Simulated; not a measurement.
The system is CoO, space group R-3m.

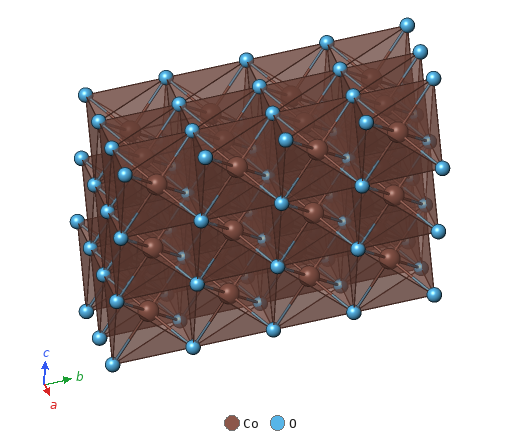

The structure (cobalt brown, oxygen blue). 2×3×1 cells are drawn. Some periodic images of atoms are drawn too.

```yaml
crystal:
  lattice:
    - [1.50547, 0.86918, 2.43993]
    - [-1.50547, 0.86918, 2.43993]
    - [0.00000, -3.47673, 4.87985]
  atoms:
    - { symbol: Co, position: [0.00000, 0.00000, 0.00000] }
    - { symbol: Co, position: [0.00000, 0.00000, 0.50000] }
    - { symbol: O, position: [0.50000, 0.50000, 0.25000] }
    - { symbol: O, position: [0.50000, 0.50000, 0.75000] }
```

Computed with an electronic-structure code: PBEsol with U = 3.5 eV on Co d; plane-wave spin-polarised DFT, collinear, default PAW files, self-consistent single point. Run with cutoff 420 eV, 10×10×5 k-mesh, Fermi-Dirac occupations, smearing width 0.05 eV, search for lower states off, initial order antiferro q=(0,0,1/2) +-, supercell matrix ([1, 0, 0], [0, 1, 0], [0, 0, 2]), start orbitals matrices of the lowest run so far, PAW set soft 2, starting moments 3 -3 0 0 μB. Functional: PBEsol with U = 3.5 eV on Co d. The cell is a computed entry of a database, at its computed volume; whether it is the phase that this substance takes at low temperature was not checked, so the results belong to this structure alone. The program's own search for lower states was off in the run that this rests on.

Question: Predict the site moment.

Opposed moments of equal size cancel, so the cell has no net moment. Symmetry leaves 2 kinds of site among the 4 atoms, and equivalent atoms carry values of equal size. Of the site moment by atom, the largest in size is 2.52 μB, on Co1.

Site moment by atom:

```csv
atom,site moment (μB)
Co1,2.52
Co2,-2.52
O3,0.00
O4,0.00
```

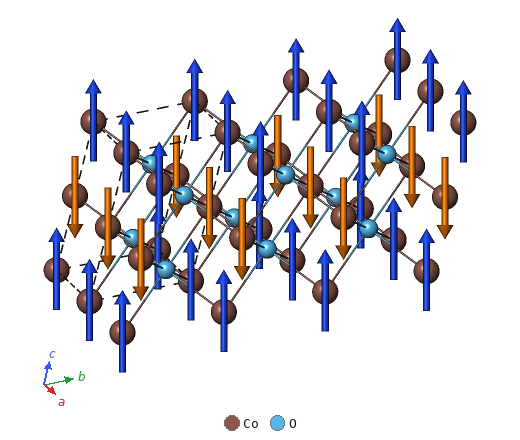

Site moment as arrows, the longest 2.52 μB. Up and down stand for the sign. Arrows give size and sign along the axis of quantisation, drawn up and down the page. The two directions have two colours. Bonds to atoms that aren't drawn are left out. 2×3×1 cells are drawn.

The run (SCF, PBEsol+U, spin-polarised, CoO, 4 atoms, k-mesh 10×10×5, cutoff 420 eV) took 9.1 s on 4 threads of Arm Neoverse V1, shared host.

[Logs and program files are shortened in this print: banners, set-up blocks, solver, clock and traceback lines can be left out without a mark of their own.]

[Logs are printed without paths, hosts, clocks, repeated set-up lines and the standing remarks that a program may print on its own settings, such as how far it seeks lower states.]

[Hosts, paths, dates, database ids (printed as entryN), source tags and the programs' standing remarks are cut or masked in the printed files.]

[Where a cell is said to come from a database of computed structures, the database is the Materials Project.]
